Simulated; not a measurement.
# Bands by layer and vacuum level of the (100) face of hcp Zn (14-atom slab), part 2 of 3

How far below the vacuum do the levels of the (100) face of hcp Zn (14-atom slab) lie, and where along the normal do they sit?

DFT, PBEsol, plane-wave PAW, default files, scalar-relativistic.

So far, work function, upper face (eV): step 3 (relaxation) 4.34.

## Step 4: Bands by layer

The main run: bands along the zone's path, each state's share in the top and middle regions, the DOS and the planar potential.

The input, input.yaml:

```yaml
crystal:
  lattice:
    - [2.67, 0.0, 0.0]
    - [0.0, 4.966, 0.0]
    - [0.0, 0.0, 27.644489578]
  atoms:
    - { symbol: Zn, position: [0.75, 0.25, 0.7561352835] }
    - { symbol: Zn, position: [0.25, 0.75, 0.7431281784] }
    - { symbol: Zn, position: [0.25, 0.25, 0.6757507255] }
    - { symbol: Zn, position: [0.75, 0.75, 0.6556095516] }
    - { symbol: Zn, position: [0.75, 0.25, 0.597584335] }
    - { symbol: Zn, position: [0.25, 0.75, 0.569703096] }
    - { symbol: Zn, position: [0.25, 0.25, 0.513940619] }
    - { symbol: Zn, position: [0.75, 0.75, 0.486059381] }
    - { symbol: Zn, position: [0.75, 0.25, 0.430296904] }
    - { symbol: Zn, position: [0.25, 0.75, 0.402415665] }
    - { symbol: Zn, position: [0.25, 0.25, 0.3443904484] }
    - { symbol: Zn, position: [0.75, 0.75, 0.3242492745] }
    - { symbol: Zn, position: [0.75, 0.25, 0.2568718216] }
    - { symbol: Zn, position: [0.25, 0.75, 0.2438647165] }
kpoints:
  mp_grid: { grid: [14, 8, 1] }
scf:
  occupations: { method: fermi_dirac, width: 0.05 }
  n_extra_bands: 13
hamiltonian:
  xc: pbesol
  pseudopotentials: { kind: paw }
output:
  forces: true
  write_potential: true
  volumetric_format: []
  efg: { contact_densities: true }
  dos:
    projected: true
    de: 0.05
    e_range: [-30, 12]
    method: { smearing: { sigma: 0.15, scheme: gaussian } }
  eigenstates:
    kpoints:
      - [0.5, 0.0, 0.0]
      - [0.45833333, 0.0, 0.0]
      - [0.41666667, 0.0, 0.0]
      - [0.375, 0.0, 0.0]
      - [0.33333333, 0.0, 0.0]
      - [0.29166667, 0.0, 0.0]
      # [... 28 more points ...]
      - [0.5, 0.16666667, 0.0]
      - [0.5, 0.08333333, 0.0]
    e_range: [-8.0, 4.0]
    unfold:
      supercell_matrix: [[1, 0, 0], [0, 1, 0], [0, 0, 1]]
      layers:
        axis: 3
        edges: [0.09917, 0.33432, 0.409544, 0.590456, 0.665679, 0.900828]
```

Started as:

```
> dft run input.yaml --threads 4 --pin off --max-ram 12288MiB --backend cpu --events-out ev --progress --plain --runs-dir out
```

Numbers of over 12 decimals in the logs are rounded to 6 here.

The program printed:

```text
[...]
Crystal: 14 atoms, lattice volume = 366.544 Å³
Basis set: ecut = 420 eV, 7225 PW (Γ), exchange–correlation on 36×72×384 points (8 copies of the dense FFT grid, shifted against one another)
Bands: 97, of which v1, the nominal top of the filled ones, is band 84 counted from 1 (83 counted from 0)
Symmetry: 8 space group operations
[...]
k-points: 40 of 112
[...]
SCF iter   1: F=—  HF=-45930.773055 eV  |F-HF|=—  |Δ(HF+E_count)|=         —  Δρ=3.14e-3  dr2=1.28e-1  ethr=1.77e-3  ⟨swp⟩=12.5  Hψ=21835  notcnv=0  defer=64
[...]
SCF iter   8: F=-45930.771661 eV  HF=-45930.771661 eV  |F-HF|=2.03e-8  |Δ(HF+E_count)|=   5.00e-8  Δρ=4.95e-6  dr2=8.46e-8  ethr=5.95e-11  ⟨swp⟩=18.1  Hψ=44714  notcnv=0
SCF 1 converged in 8 iterations: F = -45930.771661 eV  dr2 = 8.46e-8
[...]
SCF converged after 8 iterations
Free energy (F): -45930.771661 eV
[...]
Internal energy: -45930.734211 eV  (E = F + TS)
E sigma→0 (E₀):  -45930.752936 eV
Entropy (-TS):   -0.037450 eV (-2.675 meV/atom)
Fermi energy:    4.495219 eV
[...]
--- Forces (eV/Å), atoms counted from 1 ---
  atom   1  Zn    -0.00000000     0.00000000    -0.01374793
  atom   2  Zn     0.00000000    -0.00000000    -0.04272895
  atom   3  Zn    -0.00000000     0.00000000    -0.00840770
  atom   4  Zn     0.00000000    -0.00000000    -0.00247585
  atom   5  Zn     0.00000000     0.00000000    -0.50570637
  atom   6  Zn     0.00000000     0.00000000     0.11730902
  atom   7  Zn     0.00000000     0.00000000    -0.04903014
  atom   8  Zn     0.00000000     0.00000000     0.04903014
  atom   9  Zn     0.00000000    -0.00000000    -0.11730902
  atom  10  Zn     0.00000000     0.00000000     0.50570637
  atom  11  Zn     0.00000000     0.00000000     0.00247585
  atom  12  Zn    -0.00000000    -0.00000000     0.00840770
  atom  13  Zn     0.00000000     0.00000000     0.04272895
  atom  14  Zn     0.00000000    -0.00000000     0.01374793
  max |Σ_I F_I| component: 1.14e-16 eV/Å
--- PAW observables at the nuclei: V_zz in 10²¹ V/m², potentials from the cell's mean, atoms counted from 1 ---
  atom   1  Zn V_zz =    -4.459037   η = 0.8096   by run symmetry: allowed
            electrostatic potential = -3938.824650 V   contact ρ = 166284.291559 e/Å³
  atom   2  Zn V_zz =    -3.845240   η = 0.2924   by run symmetry: allowed
            electrostatic potential = -3938.978702 V   contact ρ = 166283.645574 e/Å³
  atom   3  Zn V_zz =    +3.774609   η = 0.3901   by run symmetry: allowed
            electrostatic potential = -3938.609706 V   contact ρ = 166284.130143 e/Å³
  atom   4  Zn V_zz =    +3.074506   η = 0.5123   by run symmetry: allowed
            electrostatic potential = -3938.724732 V   contact ρ = 166282.451277 e/Å³
  atom   5  Zn V_zz =    +4.236291   η = 0.0305   by run symmetry: allowed
            electrostatic potential = -3938.594406 V   contact ρ = 166282.492917 e/Å³
  atom   6  Zn V_zz =    +3.707293   η = 0.1857   by run symmetry: allowed
            electrostatic potential = -3938.647218 V   contact ρ = 166281.494811 e/Å³
  atom   7  Zn V_zz =    +3.805762   η = 0.0096   by run symmetry: allowed
            electrostatic potential = -3938.621331 V   contact ρ = 166281.551490 e/Å³
  atom   8  Zn V_zz =    +3.805762   η = 0.0096   by run symmetry: allowed
            electrostatic potential = -3938.621331 V   contact ρ = 166281.551490 e/Å³
  atom   9  Zn V_zz =    +3.707293   η = 0.1857   by run symmetry: allowed
            electrostatic potential = -3938.647218 V   contact ρ = 166281.494811 e/Å³
  atom  10  Zn V_zz =    +4.236291   η = 0.0305   by run symmetry: allowed
            electrostatic potential = -3938.594406 V   contact ρ = 166282.492917 e/Å³
  atom  11  Zn V_zz =    +3.074506   η = 0.5123   by run symmetry: allowed
            electrostatic potential = -3938.724732 V   contact ρ = 166282.451277 e/Å³
  atom  12  Zn V_zz =    +3.774609   η = 0.3901   by run symmetry: allowed
            electrostatic potential = -3938.609706 V   contact ρ = 166284.130143 e/Å³
  atom  13  Zn V_zz =    -3.845240   η = 0.2924   by run symmetry: allowed
            electrostatic potential = -3938.978702 V   contact ρ = 166283.645574 e/Å³
  atom  14  Zn V_zz =    -4.459037   η = 0.8096   by run symmetry: allowed
            electrostatic potential = -3938.824650 V   contact ρ = 166284.291559 e/Å³
--- Band table (eV; the first three rows and the last of 40) ---
  k-point 0: bands = [... 80 lower, 1.7813, 2.2508, 2.4111, 2.4601, 2.9540, 3.4655, 3.8635, 4.2653, ... 9 higher]
  k-point 1: bands = [... 80 lower, 1.7113, 2.4886, 2.6945, 3.0068, 3.3761, 3.8533, 4.0480, 4.5573, ... 9 higher]
  k-point 2: bands = [... 80 lower, 1.4330, 1.4661, 2.7435, 2.7970, 4.3927, 4.6268, 4.8658, 5.2515, ... 9 higher]
  k-point 39: bands = [... 80 lower, 2.8231, 2.8231, 3.2710, 3.2710, 4.8401, 4.8401, 5.2175, 5.2175, ... 9 higher]
```

The job ended after 43 s (4 threads of Intel Xeon 6975P-C (Granite Rapids), shared host; peak memory 1.9 GiB; 2.8 min of CPU time).

This step gave:

- free energy: -45930.7717 eV
- energy at zero smearing: -45930.7529 eV
- smearing term TS: 0.03745 eV
- Fermi energy: 4.495 eV
- zero of energy: Fermi level
- share of occupied states in no projected shell: 0.0437 of the occupied states in the window
- DOS at the Fermi level: 4.613 states/eV/cell
- work function, upper face: 4.320 eV
- work function, lower face: 4.320 eV

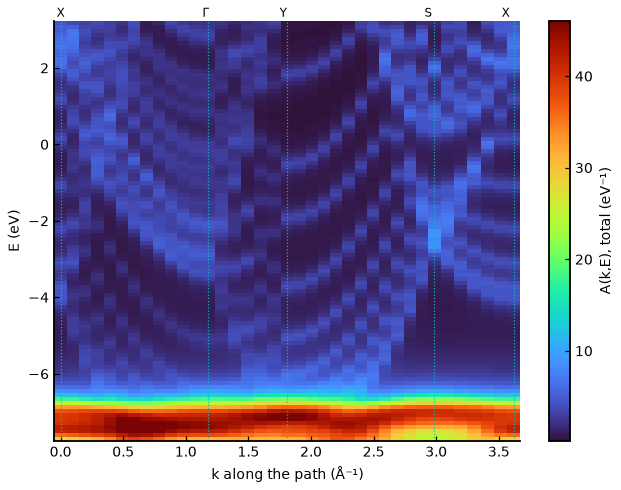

A(k,E), total over k along the path and E. Zero: Fermi level.

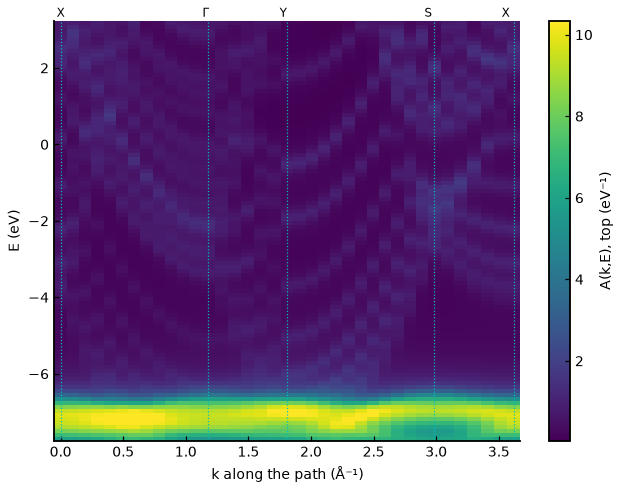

A(k,E), top over k along the path and E. Zero: Fermi level.

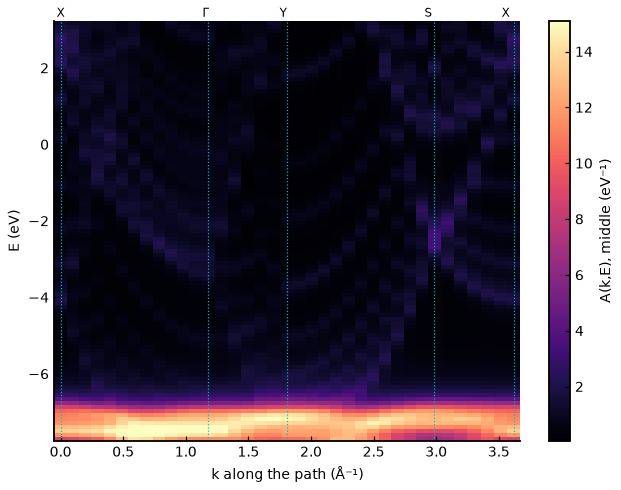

A(k,E), middle over k along the path and E. Zero: Fermi level.

Peaks of A(k,E) at the labelled points: for each region the eleven nearest the zero at most, each over 6 % of that point's highest, and the highest may be left out; weight and spread sum the levels within three half widths or 0.3 eV, so near peaks share levels. Peaks of the spectral function, the first 40 of 86 rows:

```
point  weight on  E (eV)  A (1/eV)  weight near the peak  rms spread of levels (eV)
    X      total   -7.12     39.74                    52                      0.278
    X      total   -4.02     4.642                     4                      0.169
    X      total   -3.74      4.75                     4                      0.169
    X      total    -3.1     4.058                     2                          0
    X      total    -2.2     3.732                     2                          0
    X      total   -1.08     3.601                     2                          0
    X      total    0.16     3.629                     2                          0
    X      total    1.18      3.87                     2                          0
    X      total    2.18     6.482                     8                      0.289
    X      total    3.08     5.173                     8                      0.407
    X        top   -7.08     9.881                 12.12                      0.277
    X        top   -3.72     0.883                 0.552                      0.149
    X        top    -3.1     1.015                 0.523                          0
    X        top    -2.2     1.054                 0.585                          0
    X        top   -1.08     0.833                 0.462                          0
    X        top    0.16     0.865                  0.49                          0
    X        top    2.52     1.373                 1.655                      0.362
    X        top     3.1     0.803                 1.641                      0.478
    X     middle   -7.46     13.58                 15.68                      0.283
    X     middle   -4.04     2.047                 1.422                      0.142
    X     middle    -3.1     1.309                  0.67                          0
    X     middle    -2.2     0.976                 0.509                          0
    X     middle   -1.08     0.918                 0.498                          0
    X     middle    0.16     1.046                 0.562                          0
    X     middle    1.18     1.637                 0.891                          0
    X     middle     2.2     2.381                 3.069                      0.296
    X     middle    2.74     2.712                 3.058                      0.311
    Γ      total   -7.36     45.08                    56                      0.291
    Γ      total   -3.36     4.168                     4                      0.232
    Γ      total    -2.9     4.934                     5                      0.273
    Γ      total    -2.1     4.949                     4                      0.263
    Γ      total   -1.56     2.786                     4                      0.428
    Γ      total   -0.64      2.74                     3                      0.327
    Γ      total    2.88     3.227                     3                      0.241
    Γ        top    -5.1     0.574                 0.209                          0
    Γ        top   -3.34     0.834                 0.689                      0.229
    Γ        top   -2.84     0.883                 1.139                      0.425
    Γ        top    -2.1     1.355                 1.122                      0.258
    Γ        top   -1.56     0.735                 1.122                      0.426
    Γ        top   -1.02     0.684                 0.756                      0.367
```

The DOS has structure finer than the step of the table below, so its rows give means over 1 eV, whole bins alone (the curve runs from -12.1 to 3.33 eV). Peaks (eV: height): total -7.1: 122; Zn 3d -7.1: 121; Zn 4s -8.3: 4.17, -5.0: 2.96, -3.3: 3.02, -2.3: 2.97; Zn 4p* 0.1: 3.28, 2.4: 5.28, 2.8: 5.02, 3.2: 5.47.

* holds the states left over by the projection beside any projected weight of its own. Table of DOS by E, zero at the Fermi level; means over each step; values in states/eV/cell:

```
E (eV)   total   Zn 3d   Zn 4s   Zn 4p*
   -11  4.0e-4       0  3.9e-4        0
   -10   0.626  0.0141   0.609  0.00273
    -9    2.59   0.795    1.78   0.0121
    -8    58.1    54.8    3.09    0.207
    -7    82.7    81.2    1.32    0.161
    -6    3.36    1.33    1.94   0.0923
    -5    3.13   0.551    2.35    0.226
    -4    3.27   0.353    2.47    0.448
    -3    3.74   0.263    2.61    0.863
    -2    4.33   0.190    2.48     1.66
    -1    4.34   0.117    1.75     2.47
     0    4.03  0.0755    1.22     2.74
     1    4.36  0.0816    1.65     2.63
     2    5.24  0.0636    1.51     3.66
```

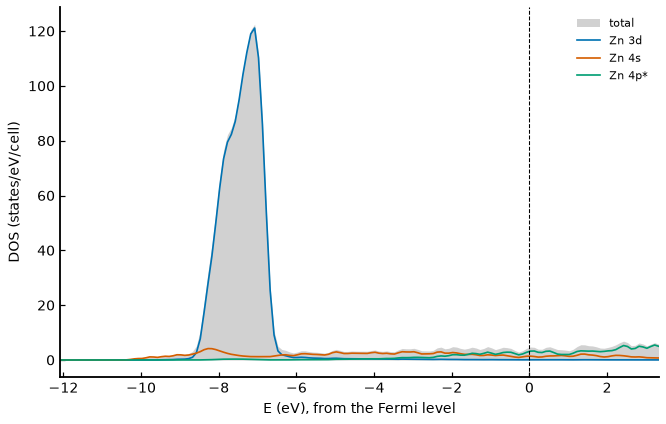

DOS, plotted against E.

This run's widths, added to any smearing of the DOS itself: Gaussian 0.45 eV, Lorentzian 0.1 eV. Intensity against binding energy, zero at the Fermi level; values in % of the maximum within 13 eV:

```
binding energy (eV)  21.2 eV  40.8 eV  1486.7 eV  5414.7 eV  9251.7 eV
                  0    0.461    0.130      0.410       2.54       5.93
                  2    0.856    0.420       1.31       8.94       21.7
                  4    0.783    0.659       1.49       8.88       21.4
                  6     2.96     3.06       3.47       8.93       18.3
                  8     49.8     38.6       54.5       62.5       74.4
                 10    0.392    0.346      0.600       2.43       5.58
                 12        -   0.0966      0.112      0.146      0.202
```

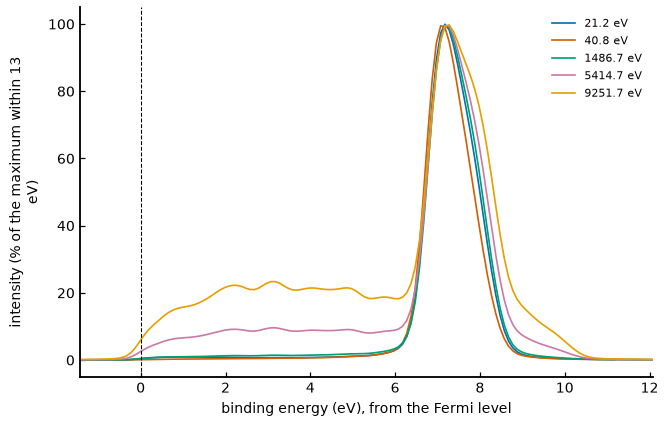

Intensity against binding energy.

Maxima picked by a test of local sharpness, so broad peaks and shoulders can be missing; peaks within 0.45 eV of a curve's cut are left out. Valence peaks, by row:

```
photon energy (eV)  binding energy (eV)  height (% of the maximum within 13 eV)  main shell  its share (%)
              21.2                  7.2                                     100       Zn 3d          99.87
              40.8                  7.1                                     100       Zn 3d          99.92
              1487                  7.2                                     100       Zn 3d          99.48
              5415                  7.2                                     100       Zn 3d          95.36
              5415                 3.15                                   9.626       Zn 4s          92.95
              5415                  2.2                                    9.18       Zn 4s           91.6
              9252                 7.25                                     100       Zn 3d          87.98
              9252                 5.75                                   18.78       Zn 4s          90.86
              9252                 4.85                                   21.52       Zn 4s          95.64
              9252                 4.05                                   21.48       Zn 4s          96.52
              9252                  3.1                                   23.42       Zn 4s          96.41
              9252                  2.2                                   22.29       Zn 4s          95.22
```

The planar mean, electrostatic potential oscillates, so the rows of the table below give means over windows of 2.3 Å about each position, cut where the curve ends. Its maxima inside the range that stand out by 2 % of the span (Å: eV): 8.1: -0.345, 10.4: -2.19, 12.7: -2.63, 15.0: -2.63, 17.3: -2.19, 19.6: -0.345. Its minima: 6.9: -12.3, 9.2: -11.5, 11.5: -9.95, 13.8: -9.97, 16.1: -9.95, 18.4: -11.5, 20.7: -12.3.

From the Fermi level. Planar mean, electrostatic potential against z; means over each step:

| z (Å) | planar mean, electrostatic potential (eV) |
| --- | --- |
| 1.15 | 4.32 |
| 3.45 | 4.30 |
| 5.75 | -0.966 |
| 8.05 | -6.16 |
| 10.35 | -6.59 |
| 12.65 | -6.33 |
| 14.95 | -6.33 |
| 17.25 | -6.56 |
| 19.55 | -6.14 |
| 21.85 | -1.28 |
| 24.15 | 4.30 |
| 26.45 | 4.32 |

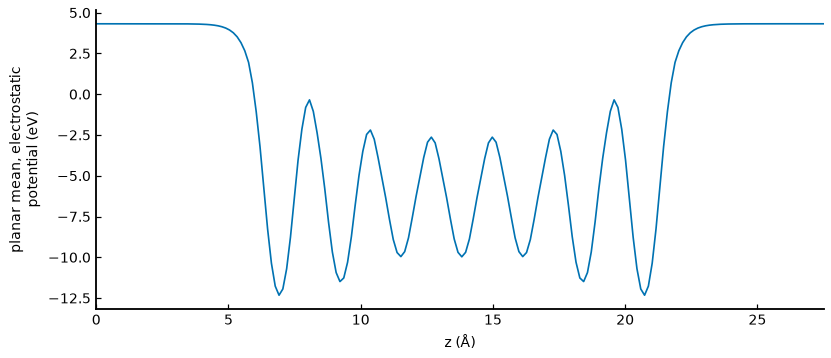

Planar mean, electrostatic potential against z.

Shapes are the site's partial DOS without matrix elements, which overweights lines from ligand s bands. The intensity, Zn L-alpha by emission energy less the core level's binding energy, zero at the Fermi level; read off at these points:

```
emission energy less the core level's binding energy (eV)  intensity, Zn L-alpha (% of the unpolarised maximum)
                                                    -12.0                                                  1.02
                                                    -11.0                                                  1.71
                                                    -10.0                                                  3.50
                                                     -9.0                                                  11.8
                                                     -8.0                                                  67.0
                                                     -7.3                                                  99.7
                                                     -7.0                                                  88.1
                                                     -6.0                                                  15.2
                                                     -5.0                                                  4.66
                                                     -4.0                                                  2.37
                                                     -3.0                                                  1.47
                                                     -2.0                                                 0.988
                                                     -1.0                                                 0.681
                                                      0.0                                                 0.454
                                                      1.0                                                 0.315
```

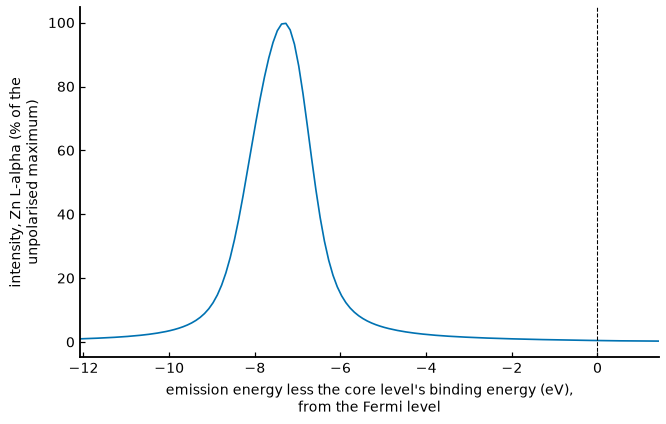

Intensity, Zn L-alpha, plotted against emission energy less the core level's binding energy.

Shapes are the site's partial DOS without matrix elements, which overweights lines from ligand s bands. Emission peaks, by row:

| line | energy (eV) | height (%) |
| --- | --- | --- |
| Zn L-alpha | -7.3 | 100 |

The spectra weight each projected shell by its atomic cross section (Dirac–Hartree–Slater) and angular factor, for unpolarised light with the analyser at 54.7° from the beam. Broadening, on top of any smearing of the DOS itself: a Gaussian of 0.45 eV and a Lorentzian of 0.1 eV plus 0 times the binding energy (full widths), Fermi edge at 20 K. Each atom is damped by exp[−depth/(λ cos θ)], θ = 60° from the normal, λ from the universal curve. Curves are cut 10 eV under the photon energy, above any shell that the free atom's threshold puts out of reach, or at the lower edge of the window: 11.2 eV at 21.2 eV, 12.1 eV at 40.8 eV, 12.1 eV at 1486.7 eV, 12.1 eV at 5414.7 eV and 12.1 eV at 9251.7 eV. A star in tables and legends marks shells that hold the states left over by the projection (4.4 % of the filled ones), a stand-in for orbitals that the files don't project on. Dipole terms alone, which is rough above 3 keV; no background, satellites or final-state effects.

How the area divides among the shells (%):

| shell | 21.2 eV | 40.8 eV | 1486.7 eV | 5414.7 eV | 9251.7 eV |
| --- | --- | --- | --- | --- | --- |
| Zn 4s | 0.7 | 0.9 | 5.1 | 33.6 | 57.7 |
| Zn 3d | 97.8 | 99.0 | 94.4 | 65.1 | 40.9 |
| Zn 4p* | 1.5 | 0.1 | 0.4 | 1.2 | 1.4 |

[end of part 2 of 3]

[Logs are printed without paths, hosts, clocks, repeated set-up lines and the standing remarks that a program may print on its own settings, such as how far it seeks lower states.]

[Hosts, paths, dates, database ids (printed as entryN), source tags and the programs' standing remarks are cut or masked in the printed files.]

[Maps of the electrostatic potential energy from the program leave out the sawtooth potential of an applied field or a dipole correction, so their vacuum need not be flat; work functions include it.]
